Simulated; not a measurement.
# Geometry relaxation, with input and output: GaAs (part 1 of 3)

System: GaAs (32 atoms in the cell).
Method: DFT PBEsol, scalar-relativistic, plane waves, PAW, no spin polarisation.

The structure derives from a Materials Project entry. It belongs to a series of runs on one base structure; here: the perfect supercell shaken and relaxed.

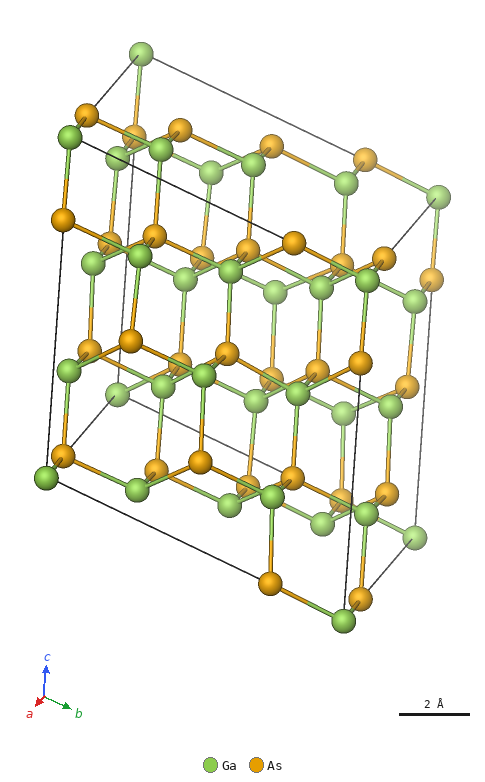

The structure as given in the input (ball-and-stick view of the cell of the calculation, seen slightly off an axis). An atom can appear more than once, as a periodic image. Near neighbours in the periodic cell (some may lie outside the picture): Ga has 4 As at 2.34 to 2.58 Å; As has 4 Ga at 2.34 to 2.58 Å.

### Input
```yaml
crystal:
  lattice:
    - [5.6578590059, -5.6578590059, 5.6578590059]
    - [-5.6578590059, -5.6578590059, -5.6578590059]
    - [5.6578590059, 5.6578590059, -5.6578590059]
  atoms:
    - { symbol: Ga, position: [0.2461211498, 0.2484856615, 0.4971928029] }
    - { symbol: Ga, position: [0.4901642966, 0.2524812841, 0.2441575968] }
    - { symbol: Ga, position: [0.4939582677, -0.0023079664, 0.4995739275] }
    - { symbol: Ga, position: [0.7606598193, 0.249133493, 0.004981389] }
    - { symbol: Ga, position: [0.7504117134, -0.0021294304, 0.2468903679] }
    - { symbol: Ga, position: [0.7557280892, 0.7489764568, 0.4970151966] }
    - { symbol: Ga, position: [0.0055666607, 0.2572765816, 0.7554635832] }
    - { symbol: Ga, position: [0.0048383727, 1.002425605, -0.0034583791] }
    - { symbol: Ga, position: [-0.0125690422, 0.7386607535, 0.2460915812] }
    - { symbol: Ga, position: [0.0029254391, 0.492070866, 0.5026853157] }
    - { symbol: Ga, position: [0.2461448327, 0.000571677, 0.748617058] }
    - { symbol: Ga, position: [0.2530794027, 0.7517571146, -0.0078318557] }
    - { symbol: Ga, position: [0.2515753209, 0.5069522714, 0.2501691012] }
    - { symbol: Ga, position: [0.4977864972, 0.7470019339, 0.7440886882] }
    - { symbol: Ga, position: [0.4963990009, 0.4970299079, -0.0004844041] }
    - { symbol: Ga, position: [0.7514981498, 0.5016435641, 0.7508284702] }
    - { symbol: As, position: [0.4955712079, 0.4987291236, 0.7486039046] }
    - { symbol: As, position: [0.7544330254, 0.5095072361, 0.5132477063] }
    - { symbol: As, position: [0.7460811302, 0.2455180456, 0.7455782893] }
    - { symbol: As, position: [0.0041319998, 0.5000310818, 0.2517081149] }
    - { symbol: As, position: [0.0072719667, 0.2468276359, 0.5016110356] }
    - { symbol: As, position: [-0.0035144036, -0.0031661303, 0.749637689] }
    - { symbol: As, position: [0.2533171823, 0.5007869658, -0.0037567129] }
    - { symbol: As, position: [0.2503315931, 0.2510430654, 0.2502445706] }
    - { symbol: As, position: [0.2470826961, -0.0052866427, 0.4958353354] }
    - { symbol: As, position: [0.2504839261, 0.7556728682, 0.7533827357] }
    - { symbol: As, position: [0.4976163405, 0.2512781695, -0.0015497208] }
    - { symbol: As, position: [0.4922579642, 0.005423391, 0.2454288228] }
    - { symbol: As, position: [0.5046693402, 0.7543629761, 0.5041840294] }
    - { symbol: As, position: [0.7498299573, -0.00206583, -0.0029931174] }
    - { symbol: As, position: [0.7490860792, 0.7494902835, 0.2474666634] }
    - { symbol: As, position: [-0.0020389473, 0.7536261908, 0.0002323856] }
basis:
  ecutwfc: 420
  xc_grid: 2
kpoints:
  mp_grid: { grid: [2, 2, 2], shift: [0.5, 0.5, 0.5] }
hamiltonian:
  xc: pbesol
scf:
  occupations: { method: gaussian, width: 0.02 }
output:
  forces: true
  stress: false
  eigenvalues: true
relax:
  adjacent_minimum: "off"
  f_tol: 0.03
  max_steps: 25
```

Machine: 8 threads of Arm Neoverse V1, 24 GiB of memory available, shared host.

Launched with:
```bash
dft run input.yaml --threads 8 --pin off --max-ram 16384MiB --backend cpu --events-out ev --progress --plain --runs-dir out
```

### Output
```
Engine: dft, aarch64-unknown-linux-gnu
Pseudopotentials: kind: paw
Pseudopotential: Ga, paw, valence charge 13, recommended cutoff 420 eV (normal), Ga.paw
Pseudopotential: As, paw, valence charge 15, recommended cutoff 420 eV (normal), As.paw
Functional definition: PBEsol
  exchange = pbesol_x
  correlation = pbesol_c
Crystal: 32 atoms, lattice volume = 724.463 Å³
Basis set: ecut = 420 eV, 14171 PW (Γ), exchange–correlation on 144×144×144 points (8 copies of the dense FFT grid, shifted against one another)
Bands: 269, of which v1, the nominal top of the filled ones, is band 224 counted from 1 (223 counted from 0)
Symmetry: 1 space group operations
Space group: P1 (ITA 1), of the structure as read, at distance tolerance 9.0e-5 Å
k-points: 4 of 8 (time reversal used)
Non-local potential: Ga, projectors of the file, l = 0: 2, l = 1: 2, l = 2: 3, l = 3: 1
Non-local potential: As, projectors of the file, l = 0: 2, l = 1: 2, l = 2: 3, l = 3: 1
PAW form: soft (Blöchl's): semilocal exchange-correlation on the pseudo side does not see the compensation charge
PAW frozen core: Ga, regenerated for the run's functional, and the local potential with it (the file was generated under x = pbe(κ = 0.804, μ = 0.2195149727645171), c = pbe(β = 0.06672455060314922))
PAW frozen core: As, regenerated for the run's functional, and the local potential with it (the file was generated under x = pbe(κ = 0.804, μ = 0.2195149727645171), c = pbe(β = 0.06672455060314922))
PAW one-centre angular grid: Ga, 590 points (default); XC on 64 Gauss nodes
PAW one-centre angular grid: As, 590 points (default); XC on 64 Gauss nodes
Initial density: superposition of atomic densities (neutral atoms: chi_scale 0, normalization atom), corrected by the library's trained network
Initial wavefunctions: pseudopotential atomic-orbital guess
Functional: x = pbesol(κ = 0.804, μ = 0.12345679012345678), c = pbesol(β = 0.046)
SCF iter   1: F=—  HF=-136909.172918 eV  |F-HF|=—  |Δ(HF+E_count)|=         —  Δρ=3.30e-3  dr2=1.21e-1  ethr=1.77e-3  ⟨swp⟩=6.0  Hψ=3551  notcnv=0  defer=5
preconditioner: auto → Resta (q_TF=auto, 2.518 Å⁻¹)  ε∞=3.7  [insulator: Δε(μ)=1.827 eV  Ē_g=14.367 eV  σ=0.020 eV  W_gap=1.00  n_scr=200 (ndim 8)  ℏωp=23.4 eV  f_vac=0.089  D(μ)=0.00/eV (n_scr^D=0)  ε∞_Penn≈3.7]
SCF iter   2: F=—  HF=-136909.122901 eV  |F-HF|=—  |Δ(HF+E_count)|=   5.00e-2  Δρ=1.62e-3  dr2=2.96e-2  ethr=2.71e-5  ⟨swp⟩=2.0  Hψ=1512  notcnv=0  defer=149
SCF iter   3: F=—  HF=-136909.119308 eV  |F-HF|=—  |Δ(HF+E_count)|=   3.59e-3  Δρ=5.29e-4  dr2=3.64e-3  ethr=6.60e-6  ⟨swp⟩=2.0  Hψ=1203  notcnv=0  defer=149
SCF iter   4: F=—  HF=-136909.119729 eV  |F-HF|=—  |Δ(HF+E_count)|=   4.21e-4  Δρ=1.98e-4  dr2=5.03e-4  ethr=8.12e-7  ⟨swp⟩=2.0  Hψ=1683  notcnv=0  defer=149
SCF iter   5: F=—  HF=-136909.119861 eV  |F-HF|=—  |Δ(HF+E_count)|=   1.33e-4  Δρ=1.23e-4  dr2=8.04e-5  ethr=1.12e-7  ⟨swp⟩=2.0  Hψ=1503  notcnv=0  defer=149
SCF iter   6: F=-136909.119917 eV  HF=-136909.119912 eV  |F-HF|=4.93e-6  |Δ(HF+E_count)|=   5.10e-5  Δρ=2.80e-5  dr2=3.58e-6  ethr=5.02e-9  ⟨swp⟩=8.5  Hψ=4988  notcnv=0
SCF 1 converged in 6 iterations: F = -136909.119917 eV  dr2 = 3.58e-6
  greatest PAW one-centre occupation: 0.999 electrons in one spin orbital (limit 2), on the As atom at site 17 (counted from 0), in its partial waves of l = 2
relax step   1: F+E_penalty+E_count = -136909.11991736 eV  Δ(F+E_penalty+E_count) = +0.000e0 eV  max|allowed force component| = 1.468e0 eV/Å  Δτ_max = 0.0000 Å  (6 SCF iters, dr2 threshold 2.25e-5 eV, accepted)
Initial density: handed on by an earlier stage of this run
Initial wavefunctions: those handed on with the density
iter 1 solved again at ethr=2.90e-5 eV; its pass at ethr=3.10e-3 eV (dr2=1.30e-1 eV) is discarded
SCF iter   1: F=—  HF=-136909.698462 eV  |F-HF|=—  |Δ(HF+E_count)|=         —  Δρ=6.23e-3  dr2=1.31e-1  ethr=2.90e-5  ⟨swp⟩=1.0  Hψ=3091  notcnv=0  defer=149
preconditioner: auto → Resta (q_TF=auto, 2.518 Å⁻¹)  ε∞=3.6  [insulator: Δε(μ)=2.012 eV  Ē_g=14.401 eV  σ=0.020 eV  W_gap=1.00  n_scr=200 (ndim 8)  ℏωp=23.4 eV  f_vac=0.073  D(μ)=0.00/eV (n_scr^D=0)  ε∞_Penn≈3.6]
SCF iter   2: F=—  HF=-136909.673577 eV  |F-HF|=—  |Δ(HF+E_count)|=   2.49e-2  Δρ=3.16e-3  dr2=3.11e-2  ethr=2.90e-5  ⟨swp⟩=2.0  Hψ=1073  notcnv=0  defer=149
SCF iter   3: F=—  HF=-136909.669812 eV  |F-HF|=—  |Δ(HF+E_count)|=   3.76e-3  Δρ=4.21e-4  dr2=1.16e-3  ethr=6.94e-6  ⟨swp⟩=2.0  Hψ=1854  notcnv=0  defer=149
SCF iter   4: F=—  HF=-136909.669693 eV  |F-HF|=—  |Δ(HF+E_count)|=   1.19e-4  Δρ=1.93e-4  dr2=2.36e-4  ethr=2.59e-7  ⟨swp⟩=2.0  Hψ=1815  notcnv=0  defer=149
SCF iter   5: F=-136909.669582 eV  HF=-136909.669597 eV  |F-HF|=1.51e-5  |Δ(HF+E_count)|=   9.59e-5  Δρ=5.75e-5  dr2=3.79e-5  ethr=2.23e-8  ⟨swp⟩=8.0  Hψ=4946  notcnv=0
SCF 2 converged in 5 iterations: F = -136909.669582 eV  dr2 = 3.79e-5
  greatest PAW one-centre occupation: 0.999 electrons in one spin orbital (limit 2), on the As atom at site 18 (counted from 0), in its partial waves of l = 2
relax step   2: F+E_penalty+E_count = -136909.66958233 eV  Δ(F+E_penalty+E_count) = -5.497e-1 eV  max|allowed force component| = 2.195e-1 eV/Å  Δτ_max = 0.1652 Å  (5 SCF iters, dr2 threshold 1.00e-4 eV, accepted)
SCF iter   1: F=—  HF=-136909.724488 eV  |F-HF|=—  |Δ(HF+E_count)|=         —  Δρ=3.18e-3  dr2=2.87e-2  ethr=5.65e-5  ⟨swp⟩=6.2  Hψ=2349  notcnv=0  defer=149
preconditioner: auto → Resta (q_TF=auto, 2.518 Å⁻¹)  ε∞=3.6  [insulator: Δε(μ)=2.035 eV  Ē_g=14.403 eV  σ=0.020 eV  W_gap=1.00  n_scr=200 (ndim 8)  ℏωp=23.4 eV  f_vac=0.072  D(μ)=0.00/eV (n_scr^D=0)  ε∞_Penn≈3.6]
SCF iter   2: F=—  HF=-136909.718710 eV  |F-HF|=—  |Δ(HF+E_count)|=   5.78e-3  Δρ=1.55e-3  dr2=5.74e-3  ethr=6.41e-6  ⟨swp⟩=2.0  Hψ=1271  notcnv=0  defer=149
SCF iter   3: F=—  HF=-136909.718163 eV  |F-HF|=—  |Δ(HF+E_count)|=   5.46e-4  Δρ=2.06e-4  dr2=1.98e-4  ethr=1.28e-6  ⟨swp⟩=2.0  Hψ=1569  notcnv=0  defer=149
SCF iter   4: F=—  HF=-136909.718181 eV  |F-HF|=—  |Δ(HF+E_count)|=   1.74e-5  Δρ=8.72e-5  dr2=4.23e-5  ethr=4.43e-8  ⟨swp⟩=2.0  Hψ=1823  notcnv=0  defer=149
SCF iter   5: F=—  HF=-136909.718150 eV  |F-HF|=—  |Δ(HF+E_count)|=   3.11e-5  Δρ=2.52e-5  dr2=3.49e-6  ethr=9.45e-9  ⟨swp⟩=2.0  Hψ=1535  notcnv=0  defer=149
SCF iter   6: F=-136909.718149 eV  HF=-136909.718149 eV  |F-HF|=1.93e-7  |Δ(HF+E_count)|=   4.89e-7  Δρ=6.89e-6  dr2=4.15e-7  ethr=6.72e-10  ⟨swp⟩=10.0  Hψ=4635  notcnv=0
SCF 3 converged in 6 iterations: F = -136909.718149 eV  dr2 = 4.15e-7
  greatest PAW one-centre occupation: 0.999 electrons in one spin orbital (limit 2), on the As atom at site 25 (counted from 0), in its partial waves of l = 2
relax step   3: F+E_penalty+E_count = -136909.71814948 eV  Δ(F+E_penalty+E_count) = -4.857e-2 eV  max|allowed force component| = 3.753e-3 eV/Å  Δτ_max = 0.0481 Å  (6 SCF iters, dr2 threshold 3.01e-6 eV, accepted)
iter 1 solved again at ethr=9.27e-11 eV; its pass at ethr=3.10e-3 eV (dr2=4.15e-7 eV) is discarded
SCF iter   1: F=—  HF=-136909.718144 eV  |F-HF|=—  |Δ(HF+E_count)|=         —  Δρ=6.89e-6  dr2=4.15e-7  ethr=9.27e-11  ⟨swp⟩=1.0  Hψ=2512  notcnv=0
preconditioner: auto → Resta (q_TF=auto, 2.518 Å⁻¹)  ε∞=3.6  [insulator: Δε(μ)=2.035 eV  Ē_g=14.391 eV  σ=0.020 eV  W_gap=1.00  n_scr=200 (ndim 8)  ℏωp=23.4 eV  f_vac=0.073  D(μ)=0.00/eV (n_scr^D=0)  ε∞_Penn≈3.6]
SCF iter   2: F=—  HF=-136909.718149 eV  |F-HF|=—  |Δ(HF+E_count)|=   5.36e-6  Δρ=4.36e-6  dr2=1.72e-7  ethr=9.27e-11  ⟨swp⟩=2.0  Hψ=1823  notcnv=0
SCF iter   3: F=-136909.718150 eV  HF=-136909.718150 eV  |F-HF|=1.75e-10  |Δ(HF+E_count)|=   1.44e-7  Δρ=1.67e-6  dr2=3.13e-8  ethr=2.23e-11  ⟨swp⟩=4.0  Hψ=3022  notcnv=0
SCF 4 converged in 3 iterations: F = -136909.718150 eV  dr2 = 3.13e-8
  greatest PAW one-centre occupation: 0.999 electrons in one spin orbital (limit 2), on the As atom at site 23 (counted from 0), in its partial waves of l = 2
relax step   4: F+E_penalty+E_count = -136909.71814958 eV  Δ(F+E_penalty+E_count) = -9.715e-8 eV  max|allowed force component| = 3.723e-3 eV/Å  Δτ_max = 0.0000 Å  (3 SCF iters, accepted)
```

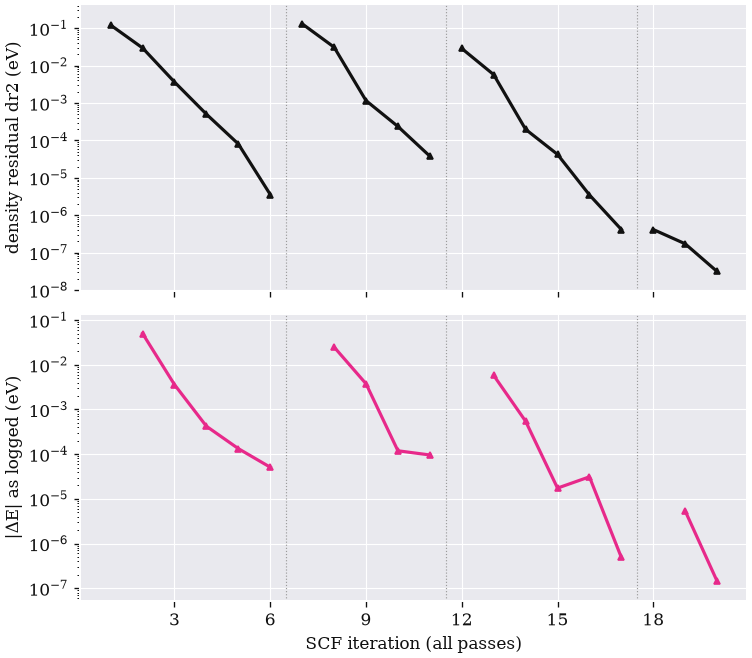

Convergence of the self-consistent field: density residual dr2 and size of the energy change against the SCF iteration. The dotted lines part the SCF passes of the relaxation: geometry steps, rejected trials and re-solves on a re-selected basis. The passes take 6, 5, 6 and 3 iterations.

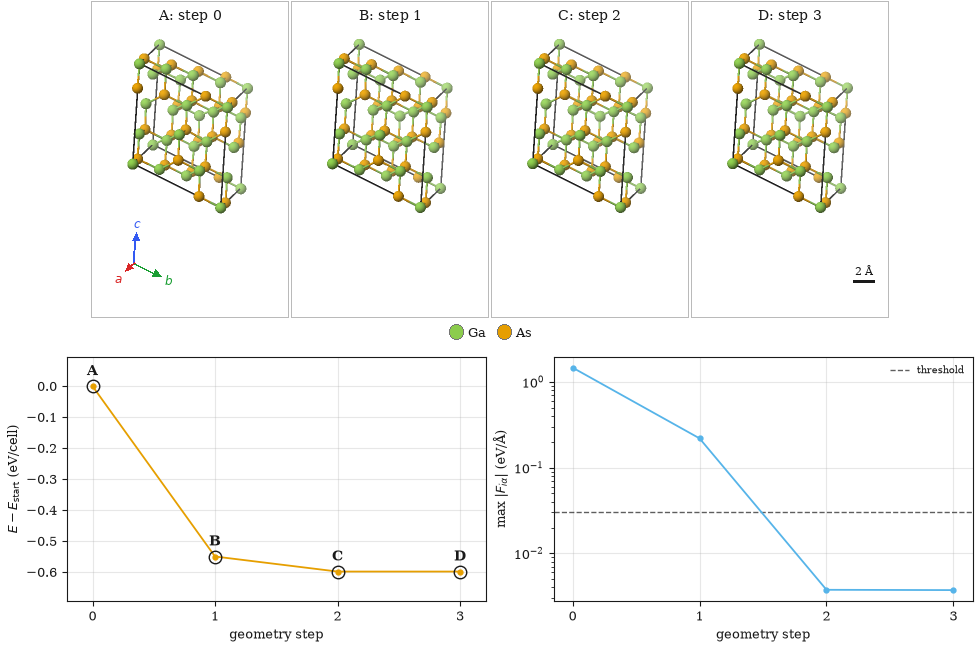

Frames of the relaxation (ball-and-stick view of the cell of the calculation, seen at an oblique angle) above the curves, on which the letters mark them (the first geometry is step 0 here and step 1 in the log).

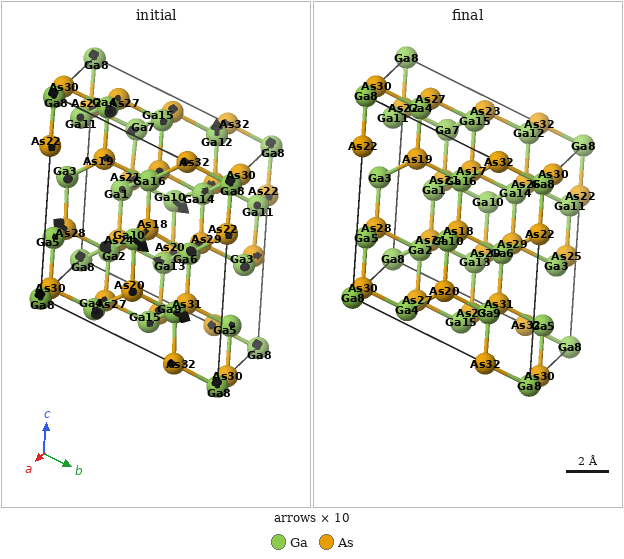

Before (left) and after (right) the relaxation, at one scale (ball-and-stick view of the cell of the calculation, seen at an oblique angle). The black arrows give the displacements, magnified 10 times. The largest moves, 0.12 Å, are those of Ga9 and As18. Largest moves by element: As 0.12 Å, Ga 0.12 Å. The lattice vectors keep their values. Distances before and after: Ga2–As18 2.584 → 2.450 Å, Ga4–As27 2.564 → 2.450 Å, Ga12–As26 2.345 → 2.450 Å, Ga5–As28 2.551 → 2.450 Å. Among the angles that change: As20–Ga9–As31 114.8° → 109.5°, Ga6–As18–Ga16 114.6° → 109.4°, As18–Ga10–As26 104.4° → 109.5°. The space group (tolerance 0.01 Å) goes from P1 (No. 1) to F-43m (No. 216). Over 3 geometry steps the energy falls by 0.598 eV per cell of the calculation. Largest force component: 1.5 eV/Å at the start, 0.0037 eV/Å at the end. (Atoms are counted from 1 in the order of the input.)

Run time: the PBEsol relaxation behind this (32 atoms in its input) took 86 s of wall time on 8 threads of Arm Neoverse V1. The machine was shared, and the program was a development build.
